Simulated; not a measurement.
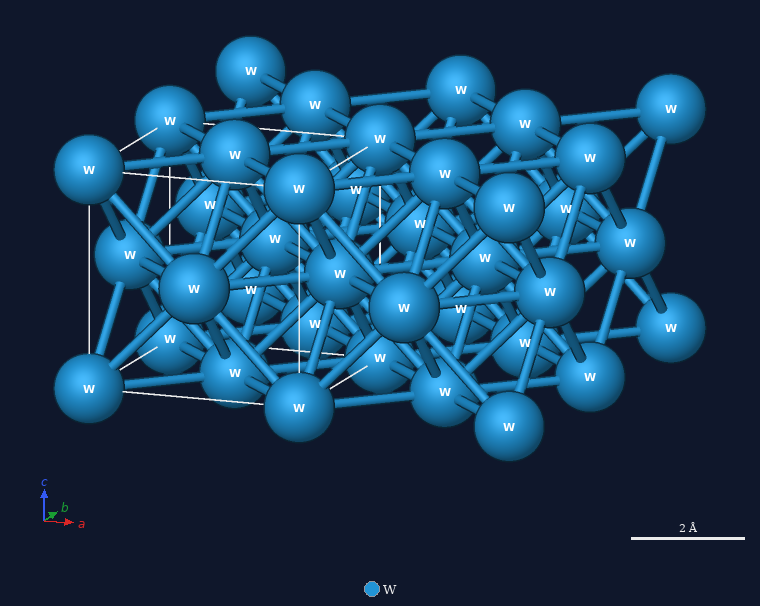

The structure (ball-and-stick view of the cell 2 times as large as that of the calculation, set on its symmetry axes, repeated 2 × 2 × 1, seen slightly off an axis). An atom can appear more than once, as a periodic image. Near neighbours in the periodic cell (some may lie outside the picture): W has 12 W at 2.84 Å.

## Single-point calculation of W

System: W (Fm-3m, 2 atoms in the cell).
Method: DFT r2SCAN, scalar-relativistic, plane waves, PAW, no spin polarisation.

The structure derives from an entry of the Crystallography Open Database. It belongs to a series of runs on one base structure; here: the relaxed cell repeated 2 times.

## The program's output
```
Engine: dft, x86_64-unknown-linux-gnu
Pseudopotentials: kind: paw
Pseudopotential: W, paw, valence charge 14, recommended cutoff 500 eV (meta_gga), W.paw
Functional definition: r2SCAN
  parameter k0 = 0.174
  parameter k1 = 0.065
  parameter a1 = 4.9479
  exchange = r2scan_x(k0 = k0, k1 = k1, a1 = a1)
  correlation = r2scan_c
Crystal: 2 atoms, lattice volume = 32.413 Å³
Basis set: ecut = 500 eV, 823 PW (Γ), exchange–correlation on 96×96×120 points (64 copies of the dense FFT grid, shifted against one another)
Bands: 18, of which v1, the nominal top of the filled ones, is band 14 counted from 1 (13 counted from 0)
Symmetry: 32 space group operations
Space group: Fm-3m (ITA 225), of the structure as read, at distance tolerance 3.2e-5 Å
k-points: 702 of 7744
Non-local potential: W, projectors of the file, l = 0: 3, l = 1: 2, l = 2: 2, l = 3: 1
PAW form: soft (Blöchl's): semilocal exchange-correlation on the pseudo side does not see the compensation charge
PAW frozen core: W, regenerated for the run's functional (the file was generated under x = pbe(κ = 0.804, μ = 0.2195149727645171), c = pbe(β = 0.06672455060314922))
PAW one-centre angular grid: W, 590 points (default); XC on 160 Gauss nodes
Initial density: superposition of atomic densities (neutral atoms: chi_scale 0, normalization atom), corrected by the library's trained network
Initial wavefunctions: pseudopotential atomic-orbital guess
Functional: x = r2scan, c = r2scan; τ floored in thin density (d = 2e-4 eV/Å³)
SCF iter   1: F=—  HF=-20793.467876 eV  |F-HF|=—  |Δ(HF+E_count)|=         —  Δρ=6.44e-3  dr2=7.28e-3  dr2_τ=8.82e-2  ethr=1.77e-3  ⟨swp⟩=5.0  Hψ=55756  notcnv=0
preconditioner: auto → none  [metal: Δε(μ)=0.001 eV  Ē_g=5.545 eV  σ=0.150 eV  W_gap=0.01  n_scr=6 (ndim 8)  ℏωp=22.6 eV  f_vac=0.000  D(μ)=2.42/eV (n_scr^D=28)  sad-step TF]
SCF iter   2: F=—  HF=-20793.493242 eV  |F-HF|=—  |Δ(HF+E_count)|=   2.54e-2  Δρ=3.87e-3  dr2=2.19e-3  dr2_τ=2.51e-4  ethr=2.60e-5  ⟨swp⟩=2.0  Hψ=22702  notcnv=0
SCF iter   3: F=—  HF=-20793.493694 eV  |F-HF|=—  |Δ(HF+E_count)|=   4.52e-4  Δρ=4.03e-4  dr2=2.52e-5  dr2_τ=1.37e-5  ethr=7.82e-6  ⟨swp⟩=2.9  Hψ=22424  notcnv=0
SCF iter   4: F=—  HF=-20793.493693 eV  |F-HF|=—  |Δ(HF+E_count)|=   6.15e-7  Δρ=1.43e-4  dr2=2.17e-6  dr2_τ=6.21e-7  ethr=9.01e-8  ⟨swp⟩=2.2  Hψ=17572  notcnv=0
iter 5 did not close the SCF: its close was put off for the readings that it lacked (scf_convergence_deferred on its scf_iter line)
SCF iter   5: F=-20793.493694 eV  HF=-20793.493694 eV  |F-HF|=1.04e-8  |Δ(HF+E_count)|=   1.13e-6  Δρ=1.29e-5  dr2=2.02e-8  dr2_τ=1.09e-8  ethr=7.74e-9  ⟨swp⟩=2.6  Hψ=22851  notcnv=0
SCF iter   6: F=-20793.493694 eV  HF=-20793.493694 eV  |F-HF|=7.28e-11  |Δ(HF+E_count)|=   1.33e-8  Δρ=1.74e-6  dr2=5.31e-10  dr2_τ=4.05e-11  ethr=7.23e-11  ⟨swp⟩=5.9  Hψ=74207  notcnv=0
SCF 1 converged in 6 iterations: F = -20793.493694 eV  dr2 = 5.31e-10
  greatest PAW one-centre occupation: 0.999 electrons in one spin orbital (limit 2), on the W atom at site 1 (counted from 0), in its partial waves of l = 0
```

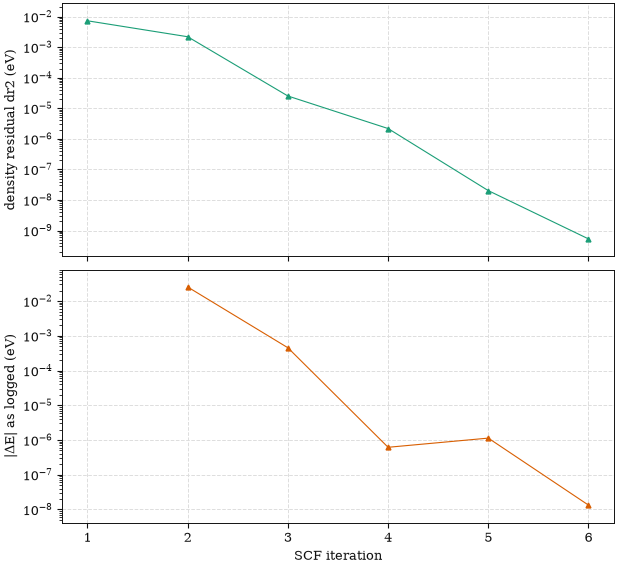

Convergence of the self-consistent field: density residual dr2 and size of the energy change against the SCF iteration. The residual falls at every step.

```
SCF converged after 6 iterations
Free energy (F): -20793.493694 eV
Harris-Foulkes:  -20793.493694 eV  (|F-HF|=7.28e-11)
Internal energy: -20793.466579 eV  (E = F + TS)
E sigma→0 (E₀):  -20793.480137 eV
Entropy (-TS):   -0.027115 eV (-13.557 meV/atom)
Fermi energy:    21.450389 eV
--- Per-component energies (eV) ---
  E_band       = -204.347035
  E_kinetic    = 900.563199
  E_local      = -1232.354831  (includes V_loc(G=0)·N_el)
  E_nonlocal   = 2.916330
  E_hartree    = 441.463754
  E_xc         = -497.370553
  E_vxc        = -518.978949  (∫ρ·V_xc dr)
  E_paw        = -17186.322420  (= ΣΔE_a)
  E_vpaw       = -266.328418  (= ΣTr[D̂ρ^β])
  E_aug_tail   = -0.000095  (compensation charges beyond the density's cutoff)
  E_vtau       = 26.907673  (kinetic-family band-sum trace: ∫τ·v_τ [+ j·A + Jᵃ·Aᵃ] dr)
  E_ewald      = -3221.186065
  E_core_change = -1.175898  (= ΣΔE_core)
  E_smearing   = -0.027115  (= −TS)
  E_closure    = -0.000000  (closes the sum)
  Σ components = -20793.493694   (vs F -20793.493694, Δ=0.00e0)
--- Forces (eV/Å), atoms counted from 1 ---
  atom   1  W      0.00000000    -0.00000000     0.00000000
  atom   2  W      0.00000000     0.00000000     0.00000000
  max |Σ_I F_I| component: 4.98e-30 eV/Å
--- Stress (GPa, compression-positive) ---
        0.026605      -0.000000       0.000000
       -0.000000      -0.070522      -0.000000
        0.000000      -0.000000      -0.070522
  P = ⅓ Tr σ = -0.0381 GPa (-0.381 kbar)
--- Band table (eV; the first three rows and the last of 702) ---
  k-point 0: bands = ["-54.0553", "-53.8893", "-18.2144", "-17.4776", "-17.4776", "-17.0211", "-17.0211", "-17.0204", "11.9133", "15.6436", "16.5879", "20.8397", "20.8398", "20.8398", "24.2792", "24.2799", "24.5688", "26.8477"]
  k-point 1: bands = ["-54.0538", "-53.8909", "-18.2042", "-17.4734", "-17.4734", "-17.0334", "-17.0256", "-17.0256", "11.9747", "15.6683", "16.6168", "20.7758", "20.8762", "20.8762", "24.2032", "24.2997", "24.3799", "26.8172"]
  k-point 2: bands = ["-54.0491", "-53.8956", "-18.1739", "-17.4608", "-17.4608", "-17.0715", "-17.0389", "-17.0389", "12.1569", "15.7365", "16.7032", "20.5922", "20.9851", "20.9851", "23.8741", "23.9799", "24.3607", "26.7278"]
  k-point 701: bands = ["-53.8889", "-53.8889", "-17.8558", "-17.8558", "-17.8558", "-17.8558", "-17.4975", "-17.4975", "17.4832", "17.4832", "19.2383", "19.2383", "19.2383", "19.2383", "22.9219", "22.9219", "27.5142", "27.5142"]
```

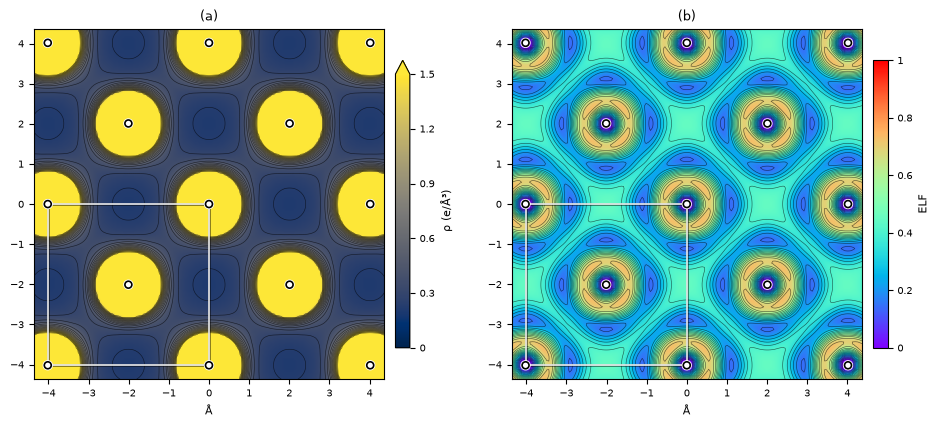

(a) valence pseudo-density; (b) ELF on the (100) plane of the conventional cell. Circles mark the nuclei in the plane (W). The section cuts through W sites. W–W (2.84 Å): ρ at the midpoint is about 0.35 e/Å³; the ELF is about 0.35 at the midpoint, as expected for metallic bonding. Away from the nuclei the density in this plane falls to 0.21 e/Å³ at its lowest. The strong features right at W lie inside the PAW spheres (semicore, d or f shells) and say nothing about bonding. In a PAW calculation such maps are meaningful between the atoms, not at the nuclei.

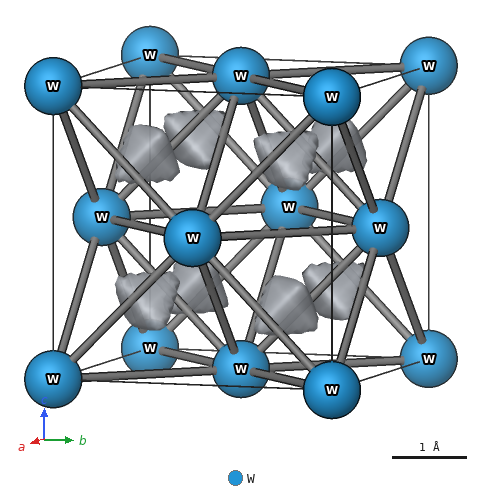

Isosurface of the ELF at 0.5 (grey), seen slightly off an axis. Core shells and regions of very low density are left out. Sticks mark near contacts. The outline is the cell set on symmetry axes. Profiles from the grid: W–W (2.84 Å): the ELF is about 0.35 at the midpoint, which marks nearly free electrons, as in a simple metal.

This output came from the following input.

## The input
```yaml
crystal:
  lattice:
    - [0.0, -2.0085763245, -2.0085763245]
    - [0.0, 2.0085763245, -2.0085763245]
    - [4.0171526489, 0.0, 0.0]
  atoms:
    - { symbol: W, position: [0.5, 0.5, 0.5] }
    - { symbol: W, position: [0.0, 0.0, 0.0] }
basis:
  ecutwfc: 500
kpoints:
  mp_grid: { grid: [22, 22, 16] }
hamiltonian:
  xc: r2scan
scf:
  occupations: { method: gaussian, width: 0.15 }
output:
  forces: true
  stress: true
  eigenvalues: true
  write_density: true
  write_potential: true
  elf: true
  volumetric_format: npy
```

Command:
```bash
dft run input.yaml --threads 2 --pin off --max-ram 5120MiB --backend cpu --events-out ev --progress --plain --runs-dir out
```

## Key numbers

| quantity | value |
| --- | --- |
| outcome | converged |
| space group (tolerance 0.01 Å) | Fm-3m (225) |
| electrons treated | 28 |
| free energy | −20793.4937 eV |
| Fermi energy | 21.450 eV |
| gap on the k-point mesh | none (metallic) |
| pressure | −0.04 GPa |
| largest force (length of the vector) | under 0.001 eV/Å |
| hardware | 2 threads of Oxide Virtual Turin-like (Zen 5), 32 GiB of memory available, shared host |
| wall time | 12 s (CPU time 23 s) |
| peak memory | 0.76 GiB |

## Remarks

Spin–orbit coupling is left out, which matters for W.
